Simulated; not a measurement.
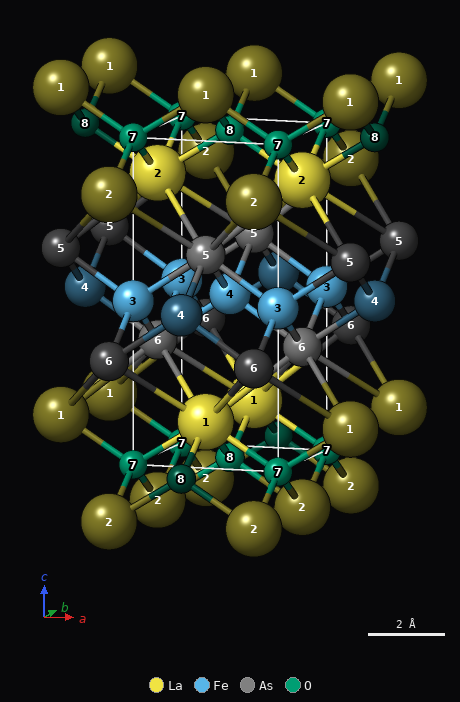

Figure 1. The input geometry (ball-and-stick view of the cell of the calculation, seen slightly off an axis; neighbours outside the cell are drawn fainter; atoms are numbered from 1 in the order of the input).

Single-point calculation, with input and output: LaFeAsO (part 1 of 2)

The run: single-point calculation of LaFeAsO (P4/nmm, 8 atoms in the cell). Method and program: DFT PBE+U, scalar-relativistic, plane waves, PAW, Ueff = 4 eV on Fe d, spin-polarised.

The structure derives from an entry of the Crystallography Open Database. Figures and captions count atoms from 1; the log counts them from 0 in places.

Log:
```
La: projections on atomic orbitals take those of the free atom [Kr 4d10] 4f0 5s2 5p6 5d1 6s2, of charge +0.00 (hamiltonian.pseudopotentials.projection_atoms); the dataset's partial waves leave at most 1.9e-5 of an orbital's norm unspanned inside its sphere
Fe: projections on atomic orbitals take those of the free atom [Ne] 3s2 3p6 3d6 4s2, of charge +0.00 (hamiltonian.pseudopotentials.projection_atoms); the dataset's partial waves leave at most 1.1e-6 of an orbital's norm unspanned inside its sphere
As: projections on atomic orbitals take those of the free atom [Ar] 3d10 4s2 4p3, of charge +0.00 (hamiltonian.pseudopotentials.projection_atoms); the dataset's partial waves leave at most 1.7e-6 of an orbital's norm unspanned inside its sphere
O: projections on atomic orbitals take those of the free atom [He] 2s2 2p4, of charge +0.00 (hamiltonian.pseudopotentials.projection_atoms); the dataset's partial waves leave at most 1.9e-8 of an orbital's norm unspanned inside its sphere
Engine: dft, aarch64-unknown-linux-gnu
Pseudopotentials: kind: paw
Pseudopotential: La, paw, valence charge 11, recommended cutoff 420 eV (normal), La.paw
Pseudopotential: Fe, paw, valence charge 16, recommended cutoff 420 eV (normal), Fe.paw
Pseudopotential: As, paw, valence charge 15, recommended cutoff 420 eV (normal), As.paw
Pseudopotential: O, paw, valence charge 6, recommended cutoff 420 eV (normal), O.paw
Functional definition: PBE
  parameter kappa = 0.804
  parameter beta = 0.06672455060314922
  exchange = pbe_x(kappa = kappa, mu = beta*pi^2/3)
  correlation = pbe_c(beta = beta)
Crystal: 8 atoms, lattice volume = 142.336 Å³
Basis set: ecut = 420 eV, 2773 PW (Γ), exchange–correlation on 54×54×120 points (8 copies of the dense FFT grid, shifted against one another)
Bands: 63, of which v1, the nominal top of the filled ones, is band 48 counted from 1 (47 counted from 0)
Symmetry: 16 space group operations
Space group: P4/nmm (ITA 129), of the structure as read, at distance tolerance 5.2e-5 Å
Magnetic group: BNS 129.411 (UNI 1071), of the structure as read, at distance tolerance 5.2e-5 Å
k-points: 12 of 32
Non-local potential: La, projectors of the file, l = 0: 3, l = 1: 2, l = 2: 2, l = 3: 3
Non-local potential: Fe, projectors of the file, l = 0: 3, l = 1: 2, l = 2: 3, l = 3: 1
Non-local potential: As, projectors of the file, l = 0: 2, l = 1: 2, l = 2: 3, l = 3: 1
Non-local potential: O, projectors of the file, l = 0: 2, l = 1: 2, l = 2: 1
PAW form: soft (Blöchl's): semilocal exchange-correlation on the pseudo side does not see the compensation charge
PAW one-centre angular grid: La, 590 points (default); XC on 64 Gauss nodes
PAW one-centre angular grid: Fe, 590 points (default); XC on 64 Gauss nodes
PAW one-centre angular grid: As, 590 points (default); XC on 64 Gauss nodes
PAW one-centre angular grid: O, 110 points (default); XC on 64 Gauss nodes
Initial density: superposition of atomic densities (chi_scale 0.1, normalization cell, long waves kept (reshape's long-wave potential 0.64 eV rms))
Starting moments: Σ|m| = 8 μB on 2 of 8 sites
Initial wavefunctions: pseudopotential atomic-orbital guess
Functional: x = pbe(κ = 0.804, μ = 0.2195149727645171), c = pbe(β = 0.06672455060314922)
SCF iter   1: F=—  HF=-32312.424188 eV  |F-HF|=—  |Δ(HF+E_count)|=         —  Δρ=3.35e-2 (↑3.26e-2 ↓3.35e-2)  dr2=7.45e0  dr2_m=1.89e-1  M=7.225 μB ∫|m|=7.374 μB  β_m=0.30  ethr=3.10e-3  ⟨swp⟩=6.1  Hψ=5273  notcnv=0
preconditioner: auto → Kerker (q_TF=auto, 2.555 Å⁻¹)  [metal: Δε(μ)=0.044 eV  Ē_g=9.748 eV  σ=0.050 eV  W_gap=0.43  n_scr=38 (ndim 8)  ℏωp=23.3 eV  f_vac=0.000  D(μ)=8.35/eV (n_scr^D=76)]
spin=Collinear: Kerker preconditioning applied to the charge; magnetization (m = ρ↑ − ρ↓) channel mixes plain (no charge-response kernel on spin).
SCF iter   2: F=—  HF=-32311.944287 eV  |F-HF|=—  |Δ(HF+E_count)|=   4.80e-1  Δρ=2.21e-2 (↑1.69e-2 ↓2.21e-2)  dr2=2.83e0  dr2_m=2.46e-1  M=6.822 μB ∫|m|=7.039 μB  β_m=0.30  ethr=3.10e-3  ⟨swp⟩=2.6  Hψ=2439  notcnv=0  defer=198
SCF iter   3: F=—  HF=-32312.003767 eV  |F-HF|=—  |Δ(HF+E_count)|=   5.95e-2  Δρ=1.48e-2 (↑1.30e-2 ↓1.48e-2)  dr2=1.48e0  dr2_m=1.45e-1  M=6.814 μB ∫|m|=7.039 μB  β_m=0.30  ethr=2.95e-3  ⟨swp⟩=2.3  Hψ=1643  notcnv=0  defer=198
SCF iter   4: F=—  HF=-32311.988190 eV  |F-HF|=—  |Δ(HF+E_count)|=   1.56e-2  Δρ=9.52e-3 (↑8.07e-3 ↓9.52e-3)  dr2=4.92e-1  dr2_m=8.25e-2  M=6.813 μB ∫|m|=7.034 μB  β_m=0.30  ethr=1.54e-3  ⟨swp⟩=2.5  Hψ=2004  notcnv=0  defer=202
SCF iter   5: F=—  HF=-32312.031348 eV  |F-HF|=—  |Δ(HF+E_count)|=   4.32e-2  Δρ=8.01e-3 (↑6.59e-3 ↓8.01e-3)  dr2=2.45e-1  dr2_m=5.10e-2  M=6.811 μB ∫|m|=7.027 μB  β_m=0.30  ethr=5.12e-4  ⟨swp⟩=2.5  Hψ=1765  notcnv=0  defer=202
SCF iter   6: F=—  HF=-32312.061860 eV  |F-HF|=—  |Δ(HF+E_count)|=   3.05e-2  Δρ=7.17e-3 (↑7.17e-3 ↓4.03e-3)  dr2=7.90e-2  dr2_m=2.41e-2  M=6.846 μB ∫|m|=7.090 μB  β_m=1.00  ethr=2.55e-4  ⟨swp⟩=3.8  Hψ=2228  notcnv=0  defer=205
SCF iter   7: F=—  HF=-32312.101633 eV  |F-HF|=—  |Δ(HF+E_count)|=   3.98e-2  Δρ=2.67e-3 (↑2.25e-3 ↓2.67e-3)  dr2=2.54e-2  dr2_m=1.87e-3  M=6.841 μB ∫|m|=7.084 μB  β_m=0.30  ethr=8.23e-5  ⟨swp⟩=2.2  Hψ=2032  notcnv=0  defer=204
SCF iter   8: F=—  HF=-32312.137879 eV  |F-HF|=—  |Δ(HF+E_count)|=   3.62e-2  Δρ=2.67e-3 (↑1.35e-3 ↓2.67e-3)  dr2=7.46e-3  dr2_m=3.50e-3  M=6.850 μB ∫|m|=7.080 μB  β_m=0.30  ethr=2.64e-5  ⟨swp⟩=2.0  Hψ=1794  notcnv=0  defer=204
Mixer restart at iter 8: flushing history
spin-set hold released at iteration 8 (site moments contracting): the magnetisation degrees of freedom join the quasi-Newton model from the next iteration; the mixer history was flushed
SCF iter   9: F=—  HF=-32312.852713 eV  |F-HF|=—  |Δ(HF+E_count)|=         —  Δρ=2.03e-2 (↑2.12e-3 ↓2.03e-2)  dr2=1.30e-1  dr2_m=1.50e-1  M=6.746 μB ∫|m|=6.983 μB  β_m=1.00  ethr=7.77e-6  ⟨swp⟩=1.9  Hψ=1507  notcnv=0  defer=204
Mixer restart at iter 9: flushing history
SCF iter  10: F=—  HF=-32312.428442 eV  |F-HF|=—  |Δ(HF+E_count)|=   4.24e-1  Δρ=3.19e-3 (↑3.19e-3 ↓2.41e-3)  dr2=7.79e-3  dr2_m=7.71e-3  M=6.692 μB ∫|m|=6.953 μB  β_m=0.30  ethr=5.21e-5  ⟨swp⟩=3.2  Hψ=2972  notcnv=0  defer=204
SCF iter  11: F=—  HF=-32312.428460 eV  |F-HF|=—  |Δ(HF+E_count)|=   1.83e-5  Δρ=2.35e-3 (↑1.86e-3 ↓2.35e-3)  dr2=7.02e-3  dr2_m=4.66e-3  M=6.688 μB ∫|m|=6.946 μB  β_m=0.60  ethr=8.12e-6  ⟨swp⟩=2.0  Hψ=2503  notcnv=0  defer=204
SCF iter  12: F=—  HF=-32312.430027 eV  |F-HF|=—  |Δ(HF+E_count)|=   1.57e-3  Δρ=1.30e-3 (↑1.30e-3 ↓6.31e-4)  dr2=2.08e-3  dr2_m=7.90e-4  M=6.686 μB ∫|m|=6.948 μB  β_m=0.70  ethr=7.32e-6  ⟨swp⟩=2.0  Hψ=1844  notcnv=0  defer=204
Mixer restart at iter 12: flushing history
SCF iter  13: F=—  HF=-32310.590105 eV  |F-HF|=—  |Δ(HF+E_count)|=         —  Δρ=2.57e-3 (↑7.92e-4 ↓2.57e-3)  dr2=4.76e-3  dr2_m=1.95e-3  M=6.586 μB ∫|m|=6.874 μB  β_m=1.00  ethr=2.17e-6  ⟨swp⟩=3.0  Hψ=2930  notcnv=0  defer=204
Mixer restart at iter 13: flushing history
SCF iter  14: F=—  HF=-32312.429089 eV  |F-HF|=—  |Δ(HF+E_count)|=    1.84e0  Δρ=2.78e-3 (↑1.24e-3 ↓2.78e-3)  dr2=1.78e-2  dr2_m=1.20e-3  M=6.638 μB ∫|m|=6.899 μB  β_m=0.70  ethr=5.21e-5  ⟨swp⟩=2.6  Hψ=2270  notcnv=0  defer=205
SCF iter  15: F=—  HF=-32312.432500 eV  |F-HF|=—  |Δ(HF+E_count)|=   3.41e-3  Δρ=2.36e-3 (↑1.85e-3 ↓2.36e-3)  dr2=1.77e-2  dr2_m=4.59e-4  M=6.682 μB ∫|m|=6.947 μB  β_m=0.56  ethr=1.85e-5  ⟨swp⟩=2.7  Hψ=2955  notcnv=0  defer=204
SCF iter  16: F=—  HF=-32312.429389 eV  |F-HF|=—  |Δ(HF+E_count)|=   3.11e-3  Δρ=7.57e-4 (↑3.03e-4 ↓7.57e-4)  dr2=7.94e-4  dr2_m=1.81e-4  M=6.670 μB ∫|m|=6.931 μB  β_m=0.76  ethr=1.84e-5  ⟨swp⟩=2.3  Hψ=2713  notcnv=0  defer=204
SCF iter  17: F=—  HF=-32312.430173 eV  |F-HF|=—  |Δ(HF+E_count)|=   7.84e-4  Δρ=2.89e-4 (↑1.03e-4 ↓2.89e-4)  dr2=2.50e-4  dr2_m=1.75e-5  M=6.681 μB ∫|m|=6.945 μB  β_m=0.76  ethr=8.27e-7  ⟨swp⟩=2.0  Hψ=2451  notcnv=0  defer=204
SCF iter  18: F=—  HF=-32312.430146 eV  |F-HF|=—  |Δ(HF+E_count)|=   2.62e-5  Δρ=7.54e-5 (↑4.74e-5 ↓7.54e-5)  dr2=3.35e-5  dr2_m=1.21e-6  M=6.681 μB ∫|m|=6.945 μB  β_m=0.71  ethr=2.61e-7  ⟨swp⟩=2.0  Hψ=2267  notcnv=0  defer=204
SCF iter  19: F=—  HF=-32312.430137 eV  |F-HF|=—  |Δ(HF+E_count)|=   9.74e-6  Δρ=3.01e-5 (↑2.77e-5 ↓3.01e-5)  dr2=9.74e-6  dr2_m=5.69e-8  M=6.681 μB ∫|m|=6.945 μB  β_m=0.86  ethr=3.49e-8  ⟨swp⟩=2.0  Hψ=2383  notcnv=0  defer=204
SCF iter  20: F=—  HF=-32312.430136 eV  |F-HF|=—  |Δ(HF+E_count)|=         —  Δρ=2.17e-5 (↑1.75e-5 ↓2.17e-5)  dr2=4.88e-6  dr2_m=3.15e-8  M=6.681 μB ∫|m|=6.945 μB  β_m=1.00  ethr=1.01e-8  ⟨swp⟩=2.0  Hψ=1973  notcnv=0  defer=204
Mixer restart at iter 20: flushing history
SCF iter  21: F=—  HF=-32311.664741 eV  |F-HF|=—  |Δ(HF+E_count)|=         —  Δρ=2.93e-2 (↑7.88e-4 ↓2.93e-2)  dr2=3.13e-1  dr2_m=2.83e-1  M=6.795 μB ∫|m|=7.058 μB  ethr=5.21e-5  ⟨swp⟩=2.6  Hψ=1985  notcnv=0  defer=204
Mixer restart at iter 21: flushing history
SCF iter  22: F=—  HF=-32312.430136 eV  |F-HF|=—  |Δ(HF+E_count)|=         —  Δρ=2.40e-5 (↑1.80e-5 ↓2.40e-5)  dr2=5.52e-6  dr2_m=4.27e-8  M=6.681 μB ∫|m|=6.945 μB  β_m=0.86  ethr=5.08e-9  ⟨swp⟩=4.2  Hψ=3690  notcnv=0  defer=153
SCF iter  23: F=—  HF=-32312.430136 eV  |F-HF|=—  |Δ(HF+E_count)|=   1.34e-7  Δρ=2.53e-5 (↑2.53e-5 ↓2.51e-5)  dr2=2.90e-6  dr2_m=5.16e-9  M=6.681 μB ∫|m|=6.945 μB  β_m=0.67  ethr=5.08e-9  ⟨swp⟩=2.0  Hψ=2411  notcnv=0  defer=154
SCF iter  24: F=—  HF=-32315.795241 eV  |F-HF|=—  |Δ(HF+E_count)|=         —  Δρ=5.07e-2 (↑5.11e-4 ↓5.07e-2)  dr2=8.22e-1  dr2_m=8.50e-1  M=6.674 μB ∫|m|=6.909 μB  β_m=1.00  ethr=3.02e-9  ⟨swp⟩=2.0  Hψ=2088  notcnv=0  defer=154
Mixer restart at iter 24: flushing history
SCF iter  25: F=—  HF=-32312.543830 eV  |F-HF|=—  |Δ(HF+E_count)|=    3.25e0  Δρ=1.08e-2 (↑2.39e-3 ↓1.08e-2)  dr2=1.68e-1  dr2_m=3.12e-2  M=6.628 μB ∫|m|=6.850 μB  β_m=0.67  ethr=5.21e-5  ⟨swp⟩=4.3  Hψ=3837  notcnv=0  defer=198
SCF iter  26: F=—  HF=-32312.558854 eV  |F-HF|=—  |Δ(HF+E_count)|=   1.50e-2  Δρ=5.08e-3 (↑5.08e-3 ↓5.04e-3)  dr2=7.28e-2  dr2_m=6.58e-3  M=6.692 μB ∫|m|=6.923 μB  β_m=0.66  ethr=5.21e-5  ⟨swp⟩=3.5  Hψ=3218  notcnv=0  defer=199
SCF iter  27: F=—  HF=-32312.554031 eV  |F-HF|=—  |Δ(HF+E_count)|=   4.82e-3  Δρ=3.34e-3 (↑1.89e-3 ↓3.34e-3)  dr2=3.25e-2  dr2_m=1.66e-3  M=6.685 μB ∫|m|=6.907 μB  β_m=0.65  ethr=5.21e-5  ⟨swp⟩=3.0  Hψ=2748  notcnv=0  defer=199
SCF iter  28: F=—  HF=-32312.550514 eV  |F-HF|=—  |Δ(HF+E_count)|=   3.52e-3  Δρ=5.49e-4 (↑3.64e-4 ↓5.49e-4)  dr2=2.09e-3  dr2_m=6.71e-5  M=6.689 μB ∫|m|=6.923 μB  β_m=0.78  ethr=3.39e-5  ⟨swp⟩=2.6  Hψ=2149  notcnv=0  defer=197
SCF iter  29: F=—  HF=-32312.550385 eV  |F-HF|=—  |Δ(HF+E_count)|=   1.28e-4  Δρ=1.49e-4 (↑1.49e-4 ↓1.49e-4)  dr2=5.06e-4  dr2_m=1.09e-6  M=6.690 μB ∫|m|=6.928 μB  β_m=0.88  ethr=2.18e-6  ⟨swp⟩=2.1  Hψ=1928  notcnv=0  defer=193
SCF iter  30: F=—  HF=-32312.550353 eV  |F-HF|=—  |Δ(HF+E_count)|=   3.28e-5  Δρ=1.64e-4 (↑1.64e-4 ↓1.26e-4)  dr2=2.28e-4  dr2_m=1.03e-6  M=6.691 μB ∫|m|=6.930 μB  β_m=0.75  ethr=5.28e-7  ⟨swp⟩=2.0  Hψ=2274  notcnv=0  defer=193
SCF iter  31: F=—  HF=-32312.550306 eV  |F-HF|=—  |Δ(HF+E_count)|=   4.71e-5  Δρ=7.41e-5 (↑7.41e-5 ↓5.53e-5)  dr2=6.97e-5  dr2_m=4.99e-7  M=6.692 μB ∫|m|=6.931 μB  β_m=0.80  ethr=2.38e-7  ⟨swp⟩=2.0  Hψ=2276  notcnv=0  defer=193
SCF iter  32: F=—  HF=-32312.550297 eV  |F-HF|=—  |Δ(HF+E_count)|=   8.10e-6  Δρ=4.45e-5 (↑2.66e-5 ↓4.45e-5)  dr2=7.97e-6  dr2_m=2.50e-7  M=6.693 μB ∫|m|=6.932 μB  β_m=0.90  ethr=7.26e-8  ⟨swp⟩=2.0  Hψ=1723  notcnv=0  defer=193
SCF iter  33: F=—  HF=-32312.550297 eV  |F-HF|=—  |Δ(HF+E_count)|=   2.36e-7  Δρ=2.61e-5 (↑2.33e-5 ↓2.61e-5)  dr2=4.96e-6  dr2_m=3.96e-8  M=6.693 μB ∫|m|=6.932 μB  β_m=0.77  ethr=8.30e-9  ⟨swp⟩=2.0  Hψ=2272  notcnv=0  defer=193
SCF iter  34: F=—  HF=-32312.550296 eV  |F-HF|=—  |Δ(HF+E_count)|=   9.98e-7  Δρ=1.26e-5 (↑8.75e-6 ↓1.26e-5)  dr2=6.62e-7  dr2_m=1.17e-8  M=6.693 μB ∫|m|=6.932 μB  β_m=0.80  ethr=5.17e-9  ⟨swp⟩=2.0  Hψ=1913  notcnv=0  defer=193
SCF iter  35: F=—  HF=-32312.550296 eV  |F-HF|=—  |Δ(HF+E_count)|=   6.20e-8  Δρ=7.61e-6 (↑5.04e-6 ↓7.61e-6)  dr2=3.20e-7  dr2_m=3.97e-9  M=6.693 μB ∫|m|=6.932 μB  β_m=0.90  ethr=6.90e-10  ⟨swp⟩=2.1  Hψ=1953  notcnv=0  defer=193
iter 36 met the thresholds in force, and the SCF goes on: an eigenvalue changes by 0.56 meV, over its tolerance of 0.50 meV (output.eigenvalues, Limitations)
SCF iter  36: F=-32312.550296 eV  HF=-32312.550296 eV  |F-HF|=1.60e-8  |Δ(HF+E_count)|=   6.21e-9  Δρ=2.61e-6 (↑2.40e-6 ↓2.61e-6)  dr2=2.74e-8  dr2_m=2.18e-10  M=6.693 μB ∫|m|=6.932 μB  β_m=0.95  ethr=1.04e-10  ⟨swp⟩=11.3  Hψ=8742  notcnv=0
SCF iter  37: F=-32312.550296 eV  HF=-32312.550296 eV  |F-HF|=3.86e-9  |Δ(HF+E_count)|=  6.95e-10  Δρ=6.86e-7 (↑6.72e-7 ↓6.86e-7)  dr2=4.10e-9  dr2_m=1.22e-11  M=6.693 μB ∫|m|=6.932 μB  ethr=2.85e-11  ⟨swp⟩=2.5  Hψ=4357  notcnv=0
SCF 1 converged in 37 iterations: F = -32312.550296 eV  dr2 = 4.10e-9
  greatest PAW one-centre occupation: 1.004 electrons in one spin orbital (limit 2), on the Fe atom at site 3 (counted from 0), in its partial waves of l = 1
Symmetry: 8 space group operations
Initial density: read from a saved state, or passed on in memory by an earlier SCF of this step, an earlier step, the calling program or the single point that the run made first
Starting moments: Σ|m| = 8 μB on 2 of 8 sites; this step starts from the density that it was given
Initial wavefunctions: those read from a saved state, or passed on in memory by an earlier step or the calling program
iter 1 solved again at ethr=4.29e-12 eV; its pass at ethr=1.04e-6 eV (dr2=4.12e-9 eV) is discarded
SCF iter   1: F=—  HF=-32312.550296 eV  |F-HF|=—  |Δ(HF+E_count)|=         —  Δρ=6.88e-7 (↑6.72e-7 ↓6.88e-7)  dr2=4.12e-9  dr2_m=1.21e-11  M=6.693 μB ∫|m|=6.932 μB  ethr=4.29e-12  ⟨swp⟩=1.0  Hψ=7443  notcnv=0
preconditioner: auto → Kerker (q_TF=auto, 2.555 Å⁻¹)  [metal: Δε(μ)=0.048 eV  Ē_g=10.320 eV  σ=0.050 eV  W_gap=0.46  n_scr=38 (ndim 8)  ℏωp=23.3 eV  f_vac=0.000  D(μ)=2.40/eV (n_scr^D=16)]
spin=Collinear: Kerker preconditioning applied to the charge; magnetization (m = ρ↑ − ρ↓) channel mixes plain (no charge-response kernel on spin).
SCF iter   2: F=—  HF=-32312.558003 eV  |F-HF|=—  |Δ(HF+E_count)|=   7.71e-3  Δρ=2.08e-3 (↑2.08e-3 ↓9.28e-4)  dr2=9.48e-3  dr2_m=5.13e-4  M=6.687 μB ∫|m|=6.927 μB  ethr=1.04e-6  ⟨swp⟩=1.8  Hψ=5805  notcnv=0
preconditioner: auto → Resta (q_TF=auto, 2.555 Å⁻¹)  ε∞=6.1  [insulator: Δε(μ)=0.100 eV  Ē_g=10.321 eV  σ=0.050 eV  W_gap=0.56  n_scr=38 (ndim 8)  ℏωp=23.3 eV  f_vac=0.000  D(μ)=0.99/eV (n_scr^D=2)  ε∞_Penn≈6.1]
spin=Collinear: Resta preconditioning applied to the charge; magnetization (m = ρ↑ − ρ↓) channel mixes plain (no charge-response kernel on spin).
SCF iter   3: F=—  HF=-32312.562054 eV  |F-HF|=—  |Δ(HF+E_count)|=   4.05e-3  Δρ=3.89e-4 (↑3.89e-4 ↓2.76e-4)  dr2=1.79e-4  dr2_m=1.16e-4  M=6.618 μB ∫|m|=6.883 μB  ethr=1.04e-6  ⟨swp⟩=1.3  Hψ=4489  notcnv=0
SCF iter   4: F=—  HF=-32312.578979 eV  |F-HF|=—  |Δ(HF+E_count)|=   1.69e-2  Δρ=1.15e-4 (↑8.03e-5 ↓1.15e-4)  dr2=3.47e-5  dr2_m=4.08e-6  M=6.125 μB ∫|m|=6.593 μB  ethr=4.92e-7  ⟨swp⟩=1.2  Hψ=4500  notcnv=0
SCF iter   5: F=—  HF=-32312.578980 eV  |F-HF|=—  |Δ(HF+E_count)|=   1.20e-6  Δρ=5.04e-5 (↑5.04e-5 ↓3.59e-5)  dr2=8.99e-6  dr2_m=2.28e-7  M=6.125 μB ∫|m|=6.593 μB  ethr=5.55e-8  ⟨swp⟩=1.1  Hψ=4429  notcnv=0
SCF iter   6: F=—  HF=-32312.578978 eV  |F-HF|=—  |Δ(HF+E_count)|=   1.92e-6  Δρ=9.73e-6 (↑9.29e-6 ↓9.73e-6)  dr2=4.49e-7  dr2_m=1.52e-8  M=6.125 μB ∫|m|=6.593 μB  ethr=1.22e-8  ⟨swp⟩=1.0  Hψ=3465  notcnv=0
SCF iter   7: F=-32312.578978 eV  HF=-32312.578978 eV  |F-HF|=2.65e-9  |Δ(HF+E_count)|=   4.85e-8  Δρ=8.79e-7 (↑6.76e-7 ↓8.79e-7)  dr2=2.93e-9  dr2_m=2.20e-10  M=6.125 μB ∫|m|=6.593 μB  ethr=1.04e-10  ⟨swp⟩=2.0  Hψ=3522  notcnv=0
SCF iter   8: F=-32312.578978 eV  HF=-32312.578978 eV  |F-HF|=2.64e-9  |Δ(HF+E_count)|=  1.06e-10  Δρ=8.75e-7 (↑6.91e-7 ↓8.75e-7)  dr2=2.92e-9  dr2_m=2.27e-10  M=6.125 μB ∫|m|=6.593 μB  ethr=3.05e-12  ⟨swp⟩=2.0  Hψ=5072  notcnv=0
SCF 2 converged in 8 iterations: F = -32312.578978 eV  dr2 = 2.92e-9
[... from here on the iterations of each SCF are left out, up to the last one ...]
preconditioner: auto → Kerker (q_TF=auto, 2.555 Å⁻¹)  [metal: Δε(μ)=0.046 eV  Ē_g=10.275 eV  σ=0.050 eV  W_gap=0.47  n_scr=38 (ndim 8)  ℏωp=23.3 eV  f_vac=0.000  D(μ)=4.24/eV (n_scr^D=38)]
spin=Collinear: Kerker preconditioning applied to the charge; magnetization (m = ρ↑ − ρ↓) channel mixes plain (no charge-response kernel on spin).
SCF 3 converged in 2 iterations: F = -32312.578978 eV  dr2 = 8.55e-10
Symmetry: 2 space group operations
```

Timing: the PBE+U single point behind this (8 atoms in its input) took 2.5 min on 8 threads of Arm Neoverse V2, with a peak memory of 1.5 GiB. Command: `dft run input.yaml --threads 8 --pin off --max-ram 22528MiB --backend cpu --events-out ev --progress --plain --runs-dir out`. The host was shared, so the time is rough. The program was a development build.
